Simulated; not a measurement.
# Cu_i (void) in SiC (F-43m), charge +2, part 2 of 2

Aim: the structure, spin and electronic states of Cu_i (void) in SiC (F-43m) with charge +2. The model is a cell of 54 host atoms with 1 Cu put in.

Plane-wave PAW DFT, r2SCAN; relaxation and single points of a defect supercell at fixed charge in a uniform background.

So far: The structure; Geometry, r2SCAN.

## (2) Geometry, r2SCAN (continued)

Level of this step: plane-wave PAW DFT, r2SCAN; relaxation of all atoms of a defect supercell at fixed charge in a uniform background; PAW set soft_1.

Step by step:

| step | energy less that of the first step (eV) | largest force component (eV/Å) |
| --- | --- | --- |
| 1 | 0.0000 | 7.9608 |
| 2 | -4.9543 | 2.8817 |
| 3 | -5.9491 | 0.2944 |
| 4 | -5.9529 | 0.1879 |
| 5 | -5.9621 | 0.0614 |
| 6 | -5.9633 | 0.0538 |
| 7 | -5.9636 | 0.0374 |
| 8 | -5.9638 | 0.0081 |
| 9 | -5.9638 | 0.0081 |

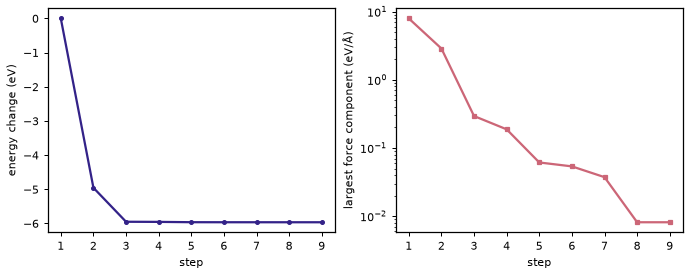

Energy and largest force along the relaxation.

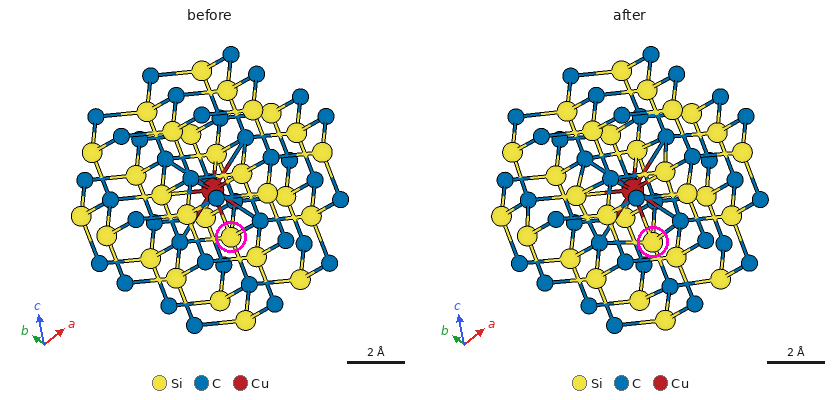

Before and after: the atoms that start within 5 Å of the centre. Si29, which moves most, is ringed if it is among them.

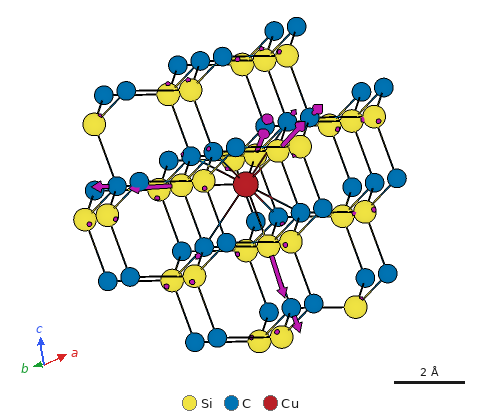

Displacements in the relaxation from the typed sites near the centre, exaggerated, the mean shift taken out; the longest in the cell stands for 0.20 Å.

The atoms that moved most (Å, from the sites as typed, ahead of the random displacement, the mean shift of all atoms taken out):

| atom | dx | dy | dz | length |
| --- | --- | --- | --- | --- |
| Si29 | -0.109 | -0.122 | 0.111 | 0.198 |
| Si7 | 0.110 | -0.122 | -0.110 | 0.198 |
| Si25 | 0.108 | 0.125 | 0.109 | 0.198 |
| Si19 | -0.108 | 0.124 | -0.108 | 0.197 |
| C44 | 0.047 | -0.049 | -0.048 | 0.084 |
| C28 | -0.048 | -0.049 | 0.047 | 0.083 |
| C26 | 0.047 | 0.048 | 0.047 | 0.082 |
| C32 | -0.047 | 0.047 | -0.047 | 0.082 |

The largest force component ends at 0.0081 eV/Å, within the tolerance of 0.02 eV/Å. The energy fell by 5.96 eV, counted from the randomly displaced start.

Neighbours of Cu55 at the end:

| atom | distance (Å) |
| --- | --- |
| Si25 | 2.082 |
| Si29 | 2.084 |
| Si7 | 2.084 |
| Si19 | 2.084 |
| C8 | 2.189 |
| C30 | 2.190 |
| C24 | 2.191 |
| C2 | 2.193 |
| C12 | 2.211 |
| C20 | 2.212 |

## (3) Single point on the relaxed structure

This run also reports how far each state near the gap is spread, and the spin density at the nuclei.

qp2_M1.point/input.yaml

```yaml
crystal:
  checkpoint: "../qp2_M1.relax.run"
  host: checkpoint
total_charge: 2
basis:
  ecutwfc: 500
  xc_grid: 2
hamiltonian:
  xc: r2scan
  pseudopotentials: { kind: paw, paw: { folder: soft_1 } }
kpoints:
  mp_grid: { grid: [2, 2, 2], shift: [0.5, 0.5, 0.5] }
magnetization:
  spin_polarized: true
  initial_magnetization: 1
  spin_locking: { lock_magnetization: hard }
scf:
  occupations: { method: fixed }
  max_iter: 60
output:
  forces: true
  eigenvalues: true
  charged_corrections:
    epsilon: 7.06
    static_epsilon: 10.43
    defect_position: [0.25, 0.25, 0.916667]
  eigenstates: { localisation: true }
  populations: true
  efg: {}
checkpoint:
  read: "../qp2_M1.relax.run"
  write: "../qp2_M1.point.run"
  compress: false
  write_wavefunctions: false
  write_every: 100000
```

The run is started by

```bash
$ dft run input.yaml --threads 4 --pin off --max-ram 7536MiB --backend cpu --events-out ev --progress --plain --runs-dir out
```

Numbers of over 12 decimals in the logs are rounded to 6 here.

What it wrote:

```text
[...]
crystal.checkpoint: the structure is that of <dir>, a `relax` run, at its step 9: its result, under r2scan at a charge of 2 e; 55 atoms read, 0 with a starting moment; crystal.structure_sha256 for this input is
[...]
Crystal: 55 atoms, lattice volume = 558.142 Å³
Basis set: ecut = 500 eV, 14163 PW (Γ), exchange–correlation on 144×144×144 points (8 copies of the dense FFT grid, shifted against one another)
Bands: 172, of which v1, the nominal top of the filled ones, is band 117 counted from 1 (116 counted from 0)
Symmetry: 1 space group operations
[...]
k-points: 4 of 8 (time reversal used)
[...]
Stability of the state it starts from, as read at its close in the collinear treatment: not read, because the mixer in use, unlike msr1, does not test its closes by its own steps (another_mixer); its run was given moments
Starting moments: Σ|m| = 1 μB on 55 of 55 sites; this step starts from the density that it was given
[...]
SCF iter   1: F=—  HF=-30711.742120 eV  |F-HF|=—  |Δ(HF+E_count)|=         —  Δρ=9.42e-7 (↑9.33e-7 ↓9.42e-7)  dr2=1.17e-8  dr2_τ=5.95e-11  dr2_m=3.58e-11  M=1.000 μB ∫|m|=1.158 μB  β_m=1.20  ethr=1.58e-11  ⟨swp⟩=3.0  Hψ=3230  notcnv=0
[...]
SCF iter   2: F=-30711.742120 eV  HF=-30711.742120 eV  |F-HF|=3.11e-9  |Δ(HF+E_count)|=   2.31e-9  Δρ=6.95e-7 (↑6.95e-7 ↓6.92e-7)  dr2=6.38e-9  dr2_τ=3.33e-11  dr2_m=6.17e-12  M=1.000 μB ∫|m|=1.158 μB  ethr=5.00e-12  ⟨swp⟩=2.0  Hψ=2340  notcnv=0
SCF 1 converged in 2 iterations: F = -30711.742120 eV  dr2 = 6.38e-9
[...]
this state was not tested for a lower state beside it, because the mixer in use, unlike msr1, does not test its closes by its own steps (another_mixer; see scf.mixing.algorithm and scf.lower_state_search)
SCF converged after 2 iterations
Magnetization: 1.0000 μB (117.0000 up, 116.0000 down)
Absolute magnetization: 1.1601 μB (∫|ρ↑−ρ↓|, with the PAW one-centre terms)
[...]
Per-site moments (μB) at R_I (Å): [(0.00190764, 0.774502), (0.057151, 0.781719), (0.00274219, 0.773401), [... 52 left out ...]
Free energy (F): -30711.742120 eV
[...]
Internal energy: -30711.742120 eV  (E = F + TS)
E sigma→0 (E₀):  -30711.742120 eV
Fermi energy:    9.901469 (↑ 9.767676, ↓ 9.901469) eV
[...]
--- Forces (eV/Å), atoms counted from 1 ---
  atom   1  Si     0.00269086     0.00285343     0.00294724
  atom   2  C     -0.00576894     0.00157463     0.00233208
  [... 4 atoms left out ...]
  atom   7  Si     0.00681557    -0.00226093     0.00418707
  atom   8  C     -0.00375720    -0.00067138     0.00057591
  [... 10 atoms left out ...]
  atom  19  Si    -0.00196088     0.00334369    -0.00538818
  atom  20  C     -0.00252159    -0.00159933    -0.00014723
  [... 3 atoms left out ...]
  atom  24  C     -0.00294768    -0.00006738     0.00000176
  atom  25  Si     0.00157578    -0.00459757     0.00370844
  [... 3 atoms left out ...]
  atom  29  Si     0.00466497    -0.00170076     0.00290300
  atom  30  C      0.00060951    -0.00073024    -0.00662503
  [... 24 atoms left out ...]
  atom  55  Cu    -0.00024856    -0.00006653    -0.00221826
  max |Σ_I F_I| component: 4.33e-3 eV/Å
--- PAW observables at the nuclei: V_zz in 10²¹ V/m², potentials from the cell's mean, atoms counted from 1 ---
  [... 2 lines on atoms farther from the defect left out ...]
  atom   2  C  V_zz =    -1.189105   η = 0.9573   by run symmetry: allowed
            electrostatic potential = -418.253414 V   contact ρ = 865.809612 e/Å³   contact ρ_s (e/Å³): all electrons +0.109587, valence +0.172887
  [... 8 lines on atoms farther from the defect left out ...]
  atom   7  Si V_zz =    -6.263550   η = 0.0654   by run symmetry: allowed
[...]
atom   8  C  V_zz =    -1.207583   η = 0.9620   by run symmetry: allowed
[...]
atom  19  Si V_zz =    -6.362762   η = 0.1136   by run symmetry: allowed
[...]
atom  20  C  V_zz =    -1.013741   η = 0.5322   by run symmetry: allowed
[...]
atom  24  C  V_zz =    -1.196130   η = 0.9781   by run symmetry: allowed
[...]
atom  25  Si V_zz =    -6.466789   η = 0.1121   by run symmetry: allowed
[...]
atom  29  Si V_zz =    -6.275053   η = 0.0676   by run symmetry: allowed
[...]
atom  30  C  V_zz =    -1.198870   η = 0.9424   by run symmetry: allowed
[...]
atom  55  Cu V_zz =    -2.742525   η = 0.1854   by run symmetry: allowed
[...]
--- Charged-cell corrections in eV (Makov–Payne, q = +2.000 e, ε = 7.060 of the electrons, 10.430 with the ions) ---
[...]
E_corr1          = +1.430985  (monopole, q²α_M/2εL)
  F Makov-Payne    = n/a  (the rows are of the electrons' constant alone; dft place-levels tells what screens the charge)
[...]
--- Band table (eV; the first three rows and the last of 8) ---
[...]
[... further k-points left out ...]
--- Löwdin populations: 55 sites ---
  site symbol       q [e]    m [muB]
     0     Si      2.9288    -0.0012
     1      C      4.9219     0.0929
  [... 4 atoms left out ...]
     6     Si      3.0392     0.0035
     7      C      4.9211     0.0952
  [... 10 atoms left out ...]
    18     Si      3.0393     0.0060
    19      C      4.9331     0.0553
  [... 3 atoms left out ...]
    23      C      4.9212     0.0949
    24     Si      3.0406     0.0098
  [... 3 atoms left out ...]
    28     Si      3.0392     0.0037
    29      C      4.9217     0.0932
  [... 24 atoms left out ...]
    54     Cu     17.8850     0.1721
  spilling = 0.009703 (of n_electrons = 233.000000)
```

The job ended after 55 s (4 threads of Arm Neoverse V1, shared host; peak memory 2.9 GiB; 3.6 min of CPU time).

States next to the filling edge at the first k-point, on the run's own zero (eigenstates.tsv). The participation number counts the atoms that a state is spread over, of 55; bands count from 0.

| spin | band | energy (eV) | occupation | participation | largest share on | share |
| --- | --- | --- | --- | --- | --- | --- |
| down | 110 | 9.038 | 1.00 | 37.5 | C52 | 0.05 |
| down | 111 | 9.112 | 1.00 | 38.5 | C52 | 0.06 |
| down | 112 | 9.114 | 1.00 | 38.7 | C52 | 0.06 |
| down | 113 | 9.650 | 1.00 | 39.2 | C46 | 0.04 |
| down | 114 | 9.658 | 1.00 | 39.4 | C52 | 0.04 |
| down | 115 | 9.902 | 1.00 | 12.4 | Cu55 | 0.21 |
| down | 116 | 9.979 | 0.00 | 11.3 | Cu55 | 0.23 |
| down | 117 | 12.528 | 0.00 | 49.0 | Si19 | 0.04 |
| down | 118 | 12.537 | 0.00 | 49.3 | Si7 | 0.03 |
| down | 119 | 12.610 | 0.00 | 49.2 | Cu55 | 0.04 |
| down | 120 | 13.309 | 0.00 | 46.8 | Si19 | 0.04 |
| up | 111 | 9.063 | 1.00 | 38.2 | C52 | 0.06 |
| up | 112 | 9.070 | 1.00 | 38.2 | C52 | 0.06 |
| up | 113 | 9.524 | 1.00 | 23.6 | Cu55 | 0.12 |
| up | 114 | 9.554 | 1.00 | 26.6 | Cu55 | 0.11 |
| up | 115 | 9.691 | 1.00 | 33.2 | Cu55 | 0.08 |
| up | 116 | 9.706 | 1.00 | 28.5 | Cu55 | 0.10 |
| up | 117 | 12.511 | 0.00 | 48.5 | Si19 | 0.04 |
| up | 118 | 12.527 | 0.00 | 49.1 | Si7 | 0.04 |
| up | 119 | 12.601 | 0.00 | 49.1 | Cu55 | 0.05 |
| up | 120 | 13.292 | 0.00 | 46.5 | Si7 | 0.04 |
| up | 121 | 13.298 | 0.00 | 46.6 | Si19 | 0.04 |

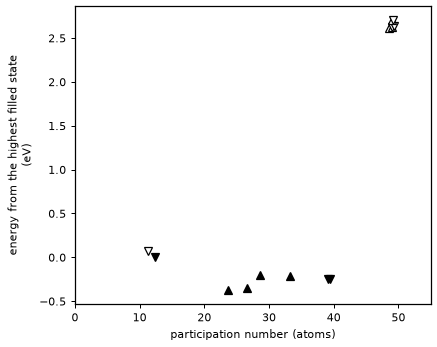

States next to the filling edge at the first k-point: energy against spread. Filled marks are occupied, open marks empty; triangles up and down are the spins.

Under r2SCAN at the first k-point of a 2×2×2 shifted mesh, the highest filled state is spin down, spread over 12 of 55 atoms, and the lowest empty one, 0.08 eV above it, is spin down, spread over 11 of 55 atoms.

Valence electrons by atom (Löwdin), nearest atoms first, with the excess over far atoms of the same element, which can also hold differences between inequivalent host sites (the log counts sites from 0):

| atom | distance from the centre (Å) | electrons | excess |
| --- | --- | --- | --- |
| Cu55 | 0.01 | 17.885 | - |
| Si25 | 2.08 | 3.041 | 0.133 |
| Si29 | 2.08 | 3.039 | 0.132 |
| Si19 | 2.09 | 3.039 | 0.132 |
| Si7 | 2.09 | 3.039 | 0.132 |
| C30 | 2.19 | 4.922 | -0.031 |
| C8 | 2.19 | 4.921 | -0.031 |
| C24 | 2.19 | 4.921 | -0.031 |

The largest moments in the atoms' spheres: Cu55 0.23, C8 0.06, C24 0.06, C30 0.06, C2 0.06, C12 0.03 μB.

Isotropic hyperfine couplings from the contact spin densities (Fermi contact term with core polarisation, no dipolar part), the largest:

| atom | isotope | distance from the centre (Å) | contact spin density (e/Å³) | A (MHz) |
| --- | --- | --- | --- | --- |
| Cu55 | 63Cu | 0.01 | -0.799 | -140.5 |
| C24 | 13C | 2.19 | 0.113 | 18.8 |
| C8 | 13C | 2.19 | 0.110 | 18.4 |
| C2 | 13C | 2.20 | 0.110 | 18.3 |
| C30 | 13C | 2.19 | 0.107 | 17.9 |
| C12 | 13C | 2.21 | 0.0531 | 8.8 |
| C20 | 13C | 2.21 | 0.0490 | 8.2 |
| Si41 | 29Si | 3.62 | -0.0568 | 7.5 |
| Si3 | 29Si | 3.63 | -0.0564 | 7.4 |
| Si17 | 29Si | 3.63 | -0.0505 | 6.7 |

From the caveats of place-levels on the r2SCAN run of this state at a 2×2×2 shifted mesh, each cut to its opening words:

- charge +2 (1 μB): it parts from the run at its places by a charge that spreads by about 2.1 Å along one vector (1.3 Å or more is wide), by its potential at epsilon 7.06, taken [...]
- charge +2 (1 μB): a band-filling correction moves a carrier to the host's band edge, which changes its energy by -0.379 eV
- charge +2 (1 μB): its alignment with the host at atomic sites is doubtful: the mean over the far sites moves by -0.1410 eV from their farther parts to their nearer, more than [...]
- charge +2 (1 μB): flagged: stability check not made

## (4) Summary of results

```
charge                                                                 : +2
total moment                                                           : 1.00 μB, locked in the input
energy gained in the first finished relaxation of this state as set up : 5.96 eV, from the start as set up
largest displacement from the places given at the start                : 0.20 Å
neighbours of Cu55                                                     : Si 2.08, Si 2.08, Si 2.08, Si 2.08, C 2.19, C 2.19, C 2.19, C 2.19, C 2.21, C 2.21 Å
highest filled state at the first k-point                              : spin down, spread over 12 of 55 atoms
lowest empty state at the first k-point                                : 0.08 eV above it, spin down, spread over 11 of 55 atoms
largest moment in an atom's sphere                                     : 0.23 μB on Cu55
```

**Reading.** At charge +2 the cell relaxes by 5.96 eV from its start (a figure that depends in part on that start) in its first finished relaxation; after the last one (r2SCAN) atoms stand up to 0.20 Å from the places given at the start; at the first k-point the highest filled state is spread over 12 of 55 atoms and the lowest empty one lies 0.08 eV above it. place-levels (r2SCAN) holds charge +2 at 1 μB, and puts (+2/+1) at 0.00 eV (with band filling) above the valence top, with a gap of 1.71 eV. The energy fell by 5.964 eV from the randomly displaced start; against the sites as typed, Si29 ends farthest off, by 0.20 Å, once the mean shift is taken out. Against a neutral run at the same places, place-levels reads the difference in charge as wide (2.11 Å where it is widest against the cell, wide from 1.31 Å); the carrier so read can be that of either run. Under r2SCAN at a 2×2×2 shifted mesh, the place-levels run that reads this state adds a band-filling term of -0.38 eV, which it does where it finds carriers beyond a band edge of the host. Limits: r2SCAN makes the gap too small and tends to spread out bound carriers.

[Logs are printed without paths, hosts, clocks, repeated set-up lines and the standing remarks that a program may print on its own settings, such as how far it seeks lower states.]

[Hosts, paths, dates, database ids (printed as entryN), source tags and the programs' standing remarks are cut or masked in the printed files.]

[A defect's name tells the site on which it was built; relaxed atoms can leave that site.]

[For some hosts the program warned that the k-mesh of the response run may be too coarse for force constants and the static dielectric constant; such warnings are not shown here.]
